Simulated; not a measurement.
# Charge state 0 of S_i (4-fold void) in MgS (F-43m), part 2 of 2

How does the lattice of MgS (F-43m) respond to S_i (4-fold void) at charge 0, and which states lie at the filling edge? The model is a cell of 54 host atoms with 1 S put in.

Plane-wave PAW DFT, r2SCAN; relaxation and single points of a defect supercell.

So far: Set-up; Relaxation, r2SCAN.

## Step 2: Relaxation, r2SCAN (continued)

Level of this step: plane-wave PAW DFT, r2SCAN; relaxation of all atoms of a defect supercell; PAW set soft_1.

Relaxation path:

```tsv
step	energy less that of the first step (eV)	largest force component (eV/Å)
1	0.0000	1.6886
2	-1.1579	0.6289
3	-1.4416	0.3496
4	-1.4951	0.1264
5	-1.5038	0.0556
6	-1.5052	0.0235
7	-1.5055	0.0059
```

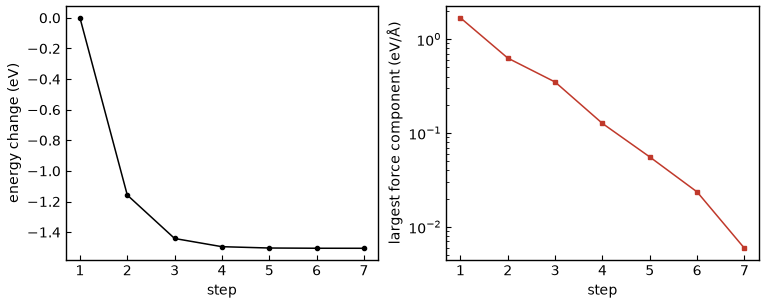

Energy and largest force along the relaxation.

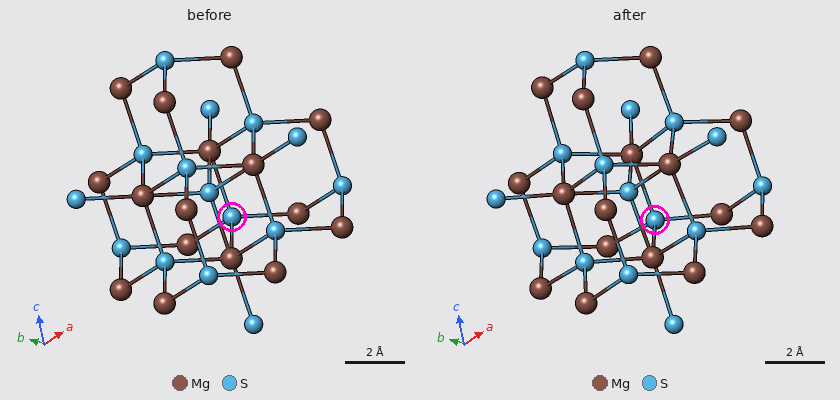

Before and after: the atoms that start within 5 Å of the centre. S30, which moves most, is ringed if it is among them.

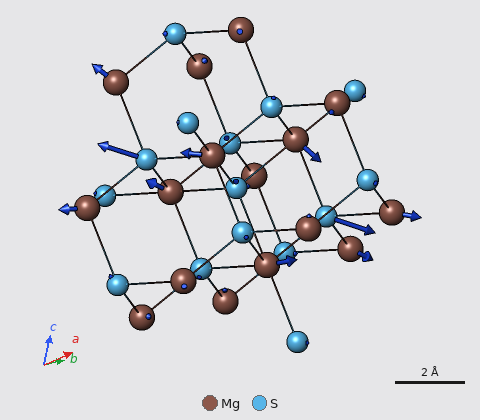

Displacements in the relaxation from the typed sites near the centre, exaggerated, the mean shift taken out; the longest in the cell stands for 0.37 Å.

The atoms that moved most (Å, from the sites as typed, ahead of the random displacement, the mean shift of all atoms taken out):

```tsv
atom	dx	dy	dz	length
S30	-0.009	-0.003	0.373	0.373
S2	0.000	0.001	-0.372	0.372
Mg25	-0.065	-0.061	0.181	0.202
Mg7	-0.064	0.054	-0.184	0.202
Mg19	0.062	-0.072	-0.166	0.192
Mg29	0.060	0.064	0.167	0.189
Mg1	-0.046	-0.043	-0.160	0.172
Mg47	-0.048	0.046	0.157	0.170
```

The largest force component ends at 0.0059 eV/Å, within the tolerance of 0.02 eV/Å. The energy fell by 1.51 eV, counted from the randomly displaced start.

Neighbours of S55 at the end:

```tsv
atom	distance (Å)
Mg25	2.469
Mg7	2.481
Mg19	2.495
Mg29	2.510
S8	2.829
S20	2.857
S12	2.866
S24	2.896
```

## Step 3: Levels and charges at this geometry

The relaxed structure is kept and the sampling changed to a 2×2×2 shifted mesh. This run also reports how far each state near the gap is spread, and the spin density at the nuclei.

The sampling is now a 2×2×2 shifted mesh.

File q0_M2.point/input.yaml:

```yaml
crystal:
  checkpoint: "../q0_M2.relax.run"
  host: checkpoint
basis:
  ecutwfc: 500
  xc_grid: 2
hamiltonian:
  xc: r2scan
  pseudopotentials: { kind: paw, paw: { folder: soft_1 } }
kpoints:
  mp_grid: { grid: [2, 2, 2], shift: [0.5, 0.5, 0.5] }
magnetization:
  spin_polarized: true
  initial_magnetization: 2
  spin_locking: { lock_magnetization: hard }
scf:
  occupations: { method: fermi_dirac, width: 0.01 }
  max_iter: 80
output:
  forces: true
  eigenvalues: true
  charged_corrections:
    epsilon: 4.14
    static_epsilon: 6.73
    defect_position: [0.25, 0.25, 0.916667]
  eigenstates: { localisation: true }
  populations: true
  efg: {}
  band_densities: [{ bands: [v1, v1] }, { bands: [c1, c1] }]
  write_density: true
  write_potential: true
  volumetric_format: npy
checkpoint:
  read: "../q0_M2.relax.run"
  write: "../q0_M2.point.run"
  compress: false
  write_wavefunctions: false
  write_every: 100000
```

On the command line:

```sh
$ dft run input.yaml --threads 4 --pin off --max-ram 15073MiB --backend cpu --events-out ev --progress --plain --runs-dir out
```

Numbers of over 12 decimals in the logs are rounded to 6 here.

Log:

```text
[...]
crystal.checkpoint: the structure is that of <dir>, a `relax` run, at its step 7: its result, under r2scan at a charge of 0 e; 55 atoms read, 0 with a starting moment; crystal.structure_sha256 for this input is
[...]
Crystal: 55 atoms, lattice volume = 1226.153 Å³
Basis set: ecut = 500 eV, 30923 PW (Γ), exchange–correlation on 180×180×180 points (8 copies of the dense FFT grid, shifted against one another)
Bands: 275, of which v1, the nominal top of the filled ones, is band 219 counted from 1 (218 counted from 0)
Symmetry: 1 space group operations
[...]
k-points: 4 of 8 (time reversal used)
[...]
Stability of the state it starts from, as read at its close in the collinear treatment: not read, because the mixer in use, unlike msr1, does not test its closes by its own steps (another_mixer); its run was given moments
Starting moments: Σ|m| = 2 μB on 55 of 55 sites; this step starts from the density that it was given
[...]
SCF iter  10: F=-77460.974107 eV  HF=-77460.974107 eV  |F-HF|=4.17e-8  |Δ(HF+E_count)|=   1.21e-8  Δρ=6.52e-7 (↑6.52e-7 ↓5.38e-7)  dr2=1.29e-8  dr2_τ=7.97e-11  dr2_m=8.33e-10  M=2.000 μB ∫|m|=2.224 μB  ethr=1.22e-11  ⟨swp⟩=9.0  Hψ=12795  notcnv=0
SCF 1 converged in 10 iterations: F = -77460.974107 eV  dr2 = 1.29e-8
[...]
this state was not tested for a lower state beside it, because the mixer in use, unlike msr1, does not test its closes by its own steps (another_mixer; see scf.mixing.algorithm and scf.lower_state_search)
SCF converged after 10 iterations
Magnetization: 2.0000 μB (220.0000 up, 218.0000 down)
Absolute magnetization: 2.2190 μB (∫|ρ↑−ρ↓|, with the PAW one-centre terms)
[...]
Per-site moments (μB) at R_I (Å): [(0.000299353, 0.986148), (-0.000613879, 0.984847), (0.000244629, 0.984847), [... 52 left out ...]
Free energy (F): -77460.974107 eV
[...]
Internal energy: -77460.974107 eV  (E = F + TS)
E sigma→0 (E₀):  -77460.974107 eV
Fermi energy:    4.493247 (↑ 5.721130, ↓ 4.399354) eV
[...]
--- Forces (eV/Å), atoms counted from 1 ---
  atom   1  Mg     0.00559597     0.00420812     0.00649092
  atom   2  S     -0.02218693    -0.02332219    -0.01427329
  [... 4 atoms left out ...]
  atom   7  Mg     0.00068632     0.00460546     0.00457423
  atom   8  S      0.02203141     0.00741991     0.01948811
  [... 3 atoms left out ...]
  atom  12  S     -0.01624235    -0.03753414    -0.02258386
  [... 6 atoms left out ...]
  atom  19  Mg     0.00550928     0.00134348     0.00585828
  atom  20  S      0.00672535     0.02356257     0.01727653
  [... 3 atoms left out ...]
  atom  24  S     -0.03110566    -0.01654722    -0.02119976
  atom  25  Mg     0.01215633     0.01183268     0.01242088
  [... 3 atoms left out ...]
  atom  29  Mg     0.02121295     0.02043188    -0.02054219
  [... 25 atoms left out ...]
  atom  55  S     -0.03511071    -0.02622135     0.01127709
  max |Σ_I F_I| component: 5.38e-3 eV/Å
--- PAW observables at the nuclei: V_zz in 10²¹ V/m², potentials from the cell's mean, atoms counted from 1 ---
  [... 2 lines on atoms farther from the defect left out ...]
  atom   2  S  V_zz =    -3.202144   η = 0.1846   by run symmetry: allowed
            electrostatic potential = -1630.903438 V   contact ρ = 19864.305764 e/Å³   contact ρ_s (e/Å³): all electrons -0.052717, valence -0.051765
  [... 8 lines on atoms farther from the defect left out ...]
  atom   7  Mg V_zz =    -1.607216   η = 0.8686   by run symmetry: allowed
[...]
atom   8  S  V_zz =    +5.182436   η = 0.1687   by run symmetry: allowed
[...]
atom  12  S  V_zz =    +4.406899   η = 0.2153   by run symmetry: allowed
[...]
atom  19  Mg V_zz =    -1.459230   η = 0.9020   by run symmetry: allowed
[...]
atom  20  S  V_zz =    +4.616185   η = 0.1963   by run symmetry: allowed
[...]
atom  24  S  V_zz =    +3.861807   η = 0.2525   by run symmetry: allowed
[...]
atom  25  Mg V_zz =    -1.677303   η = 0.8513   by run symmetry: allowed
[...]
atom  29  Mg V_zz =    -1.384533   η = 0.9104   by run symmetry: allowed
[...]
atom  55  S  V_zz =   -18.276707   η = 0.0027   by run symmetry: allowed
[...]
--- Band table (eV; the first three rows and the last of 8) ---
[...]
[... further k-points left out ...]
--- Löwdin populations: 55 sites ---
  site symbol       q [e]    m [muB]
     0     Mg      8.5648     0.0002
     1      S      7.3176     0.0009
  [... 4 atoms left out ...]
     6     Mg      8.5478    -0.0048
     7      S      7.1557     0.2462
  [... 3 atoms left out ...]
    11      S      7.1732     0.2202
  [... 6 atoms left out ...]
    18     Mg      8.5487    -0.0048
    19      S      7.1694     0.2266
  [... 3 atoms left out ...]
    23      S      7.1866     0.2013
    24     Mg      8.5475    -0.0049
  [... 3 atoms left out ...]
    28     Mg      8.5492    -0.0047
  [... 25 atoms left out ...]
    54      S      6.6418     1.0113
  spilling = 0.007322 (of n_electrons = 438.000000)
--- Band densities, each state counted as filled ---
  window                                       electrons  max residual (eV)  cut levels
  bands: [v1, v1]                    1.000000 + 1.000000             2.8e-4           0
  bands: [c1, c1]                    1.000000 + 1.000000             2.9e-4           0
```

It took 7.7 min on 4 threads of Arm Neoverse V1, shared host; peak memory 8.4 GiB; 30 min of CPU time.

Reading the cycles: dr2 is the Hartree energy of the density residual (eV), the measure of convergence; HF is the Harris–Foulkes estimate of the energy, which meets the free energy F at convergence.

Under r2SCAN at a 2×2×2 shifted mesh the largest force component on this structure is 0.04 eV/Å.

States next to the filling edge at the first k-point, on the run's own zero (eigenstates.tsv). The participation number counts the atoms that a state is spread over, of 55; bands count from 0.

```tsv
spin	band	energy (eV)	occupation	participation	largest share on	share
down	212	2.766	1.00	21.3	S24	0.11
down	213	2.819	1.00	23.9	S2	0.12
down	214	2.820	1.00	22.8	S30	0.12
down	215	2.942	1.00	26.5	S2	0.10
down	216	2.947	1.00	30.0	S28	0.07
down	217	3.725	1.00	5.1	S55	0.33
down	218	4.990	0.00	4.9	S55	0.40
down	219	5.054	0.00	4.9	S55	0.40
down	220	7.462	0.00	52.8	Mg5	0.03
down	221	7.926	0.00	50.2	Mg5	0.03
down	222	7.947	0.00	50.1	Mg1	0.03
up	214	2.802	1.00	20.8	S2	0.13
up	215	2.915	1.00	24.8	S2	0.11
up	216	2.918	1.00	31.3	S28	0.07
up	217	3.518	1.00	5.6	S55	0.28
up	218	3.893	1.00	6.3	S55	0.33
up	219	3.955	1.00	6.1	S55	0.33
up	220	7.445	0.00	52.8	Mg5	0.03
up	221	7.911	0.00	50.3	Mg5	0.03
up	222	7.938	0.00	50.2	Mg1	0.03
up	223	7.975	0.00	46.6	Mg5	0.04
up	224	8.315	0.00	50.7	Mg43	0.03
```

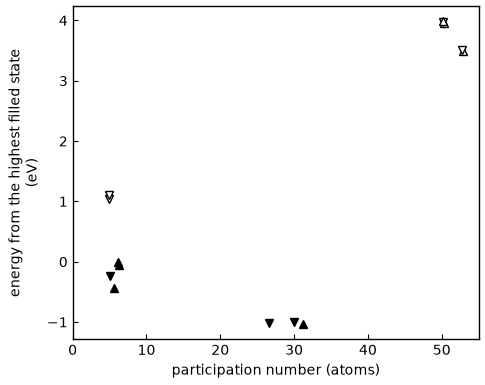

States next to the filling edge at the first k-point: energy against spread. Filled marks are occupied, open marks empty; triangles up and down are the spins.

Under r2SCAN at the first k-point of a 2×2×2 shifted mesh, the highest filled state is spin up, spread over 6 of 55 atoms, and the lowest empty one, 1.04 eV above it, is spin down, spread over 5 of 55 atoms.

Valence electrons by atom (Löwdin), nearest atoms first, with the excess over far atoms of the same element, which can also hold differences between inequivalent host sites (the log counts sites from 0):

```tsv
atom	distance from the centre (Å)	electrons	excess
S55	0.04	6.642	-0.675
Mg19	2.47	8.549	-0.016
Mg29	2.49	8.549	-0.015
Mg25	2.49	8.548	-0.017
Mg7	2.50	8.548	-0.016
S24	2.85	7.187	-0.130
S20	2.86	7.169	-0.147
S12	2.86	7.173	-0.143
```

The largest moments in the atoms' spheres: S55 0.74, S8 0.17, S20 0.16, S12 0.16, S24 0.14, S10 0.01 μB.

Isotropic hyperfine couplings from the contact spin densities (Fermi contact term with core polarisation, no dipolar part), the largest:

```tsv
atom	isotope	distance from the centre (Å)	contact spin density (e/Å³)	A (MHz)
S8	33S	2.87	1.43	36.4
S20	33S	2.86	1.34	34.1
S12	33S	2.86	1.31	33.4
S55	33S	0.04	1.30	33.1
S24	33S	2.85	1.22	31.1
Mg25	25Mg	2.49	-0.0786	1.6
Mg7	25Mg	2.50	-0.0785	1.6
Mg29	25Mg	2.49	-0.0773	1.6
Mg19	25Mg	2.47	-0.0772	1.6
S2	33S	3.20	-0.0527	-1.3
```

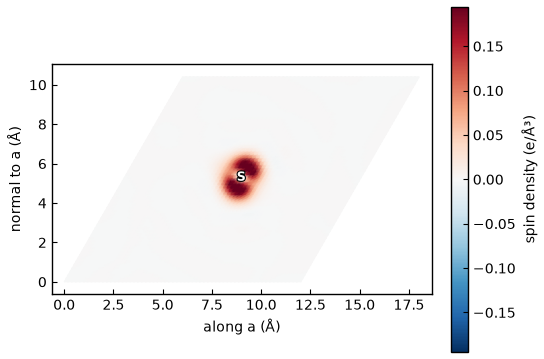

Spin density in the ac plane at fractional y = 0.250, through the centre, with atoms of S within 0.45 Å of it.

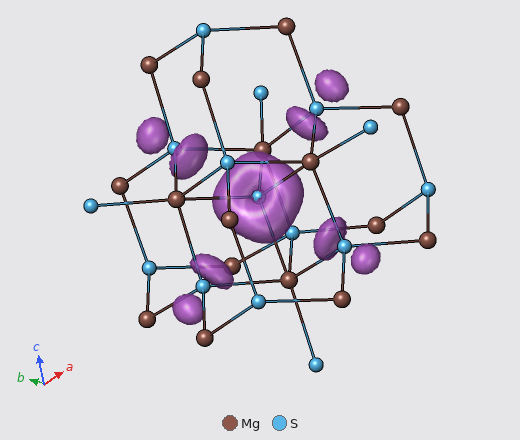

Surface of spin density = 0.055 e/Å³, which holds about 50 % of the integral of its size. Atoms within 5.5 Å of the centre are drawn.

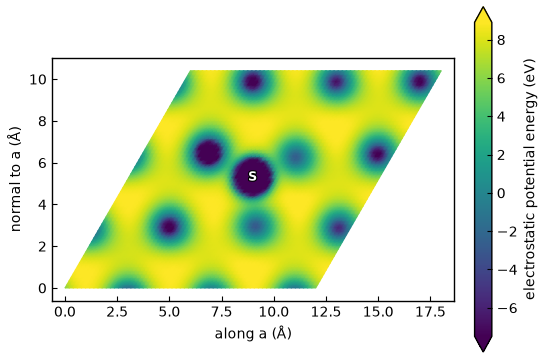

Electrostatic potential energy in the ac plane at fractional y = 0.250, through the centre, with atoms of S within 0.45 Å of it. With pseudopotentials it is smooth inside the atoms' cores, unlike the true potential.

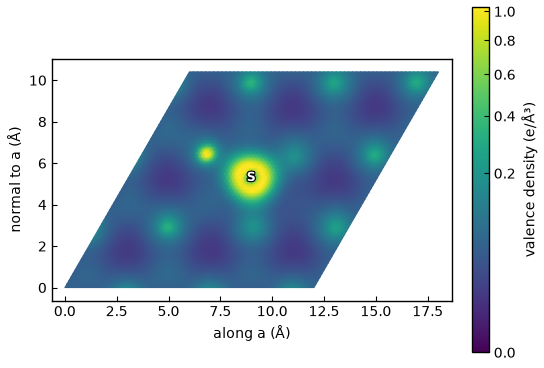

Valence density in the ac plane at fractional y = 0.250, through the centre, with atoms of S within 0.45 Å of it. It is the smooth field of the valence electrons, not physical close to the nuclei. The colour scale is stretched toward low values.

From the caveats of place-levels on the r2SCAN run of this state at a 2×2×2 shifted mesh, each cut to its opening words:

- charge 0 (2 μB): its displacements don't fall off away from the defect: farther atoms stand 0.021 Å off the host's places
- charge 0 (2 μB): flagged: stability check not made

## Step 4: What came out

| Property | Result |
| --- | --- |
| charge | 0 |
| total moment | 2.00 μB, locked in the input |
| energy over the lowest state of this charge, uncorrected | 1.81 eV |
| energy gained in the first finished relaxation of this state as set up | 1.51 eV, from the start as set up |
| largest displacement from the places given at the start | 0.37 Å |
| neighbours of S55 | Mg 2.47, Mg 2.48, Mg 2.50, Mg 2.51, S 2.83, S 2.86, S 2.87, S 2.90 Å |
| highest filled state at the first k-point | spin up, spread over 6 of 55 atoms |
| lowest empty state at the first k-point | 1.04 eV above it, spin down, spread over 5 of 55 atoms |
| largest moment in an atom's sphere | 0.74 μB on S55 |
| largest contact hyperfine coupling | 36 MHz (33S, S8) |

What this shows: At charge 0 the cell relaxes by 1.51 eV from its start (a figure that depends in part on that start) in its first finished relaxation; after the last one (r2SCAN) atoms stand up to 0.37 Å from the places given at the start; at the first k-point the highest filled state is spread over 6 of 55 atoms and the lowest empty one lies 1.04 eV above it. place-levels (r2SCAN) holds charge 0 at 0 μB (lowest) and 2 μB (1.81 eV over the lowest), and puts (+1/0) at -1.20 eV and (0/−1) at 3.66 eV (no change of the lowest state) above the valence top, with a gap of 4.14 eV. Another run of this charge, with another spin or start, lies 1.81 eV lower under r2SCAN at a 2×2×2 shifted mesh, so this is not the ground state. The energy fell by 1.506 eV from the randomly displaced start; against the sites as typed, S30 ends farthest off, by 0.37 Å, once the mean shift is taken out. Keep in mind: r2SCAN makes the gap too small and tends to spread out bound carriers.

[Logs are printed without paths, hosts, clocks, repeated set-up lines and the standing remarks that a program may print on its own settings, such as how far it seeks lower states.]

[Hosts, paths, dates, database ids (printed as entryN), source tags and the programs' standing remarks are cut or masked in the printed files.]

[A defect's name tells the site on which it was built; relaxed atoms can leave that site.]

[For some hosts the program warned that the k-mesh of the response run may be too coarse for force constants and the static dielectric constant; such warnings are not shown here.]
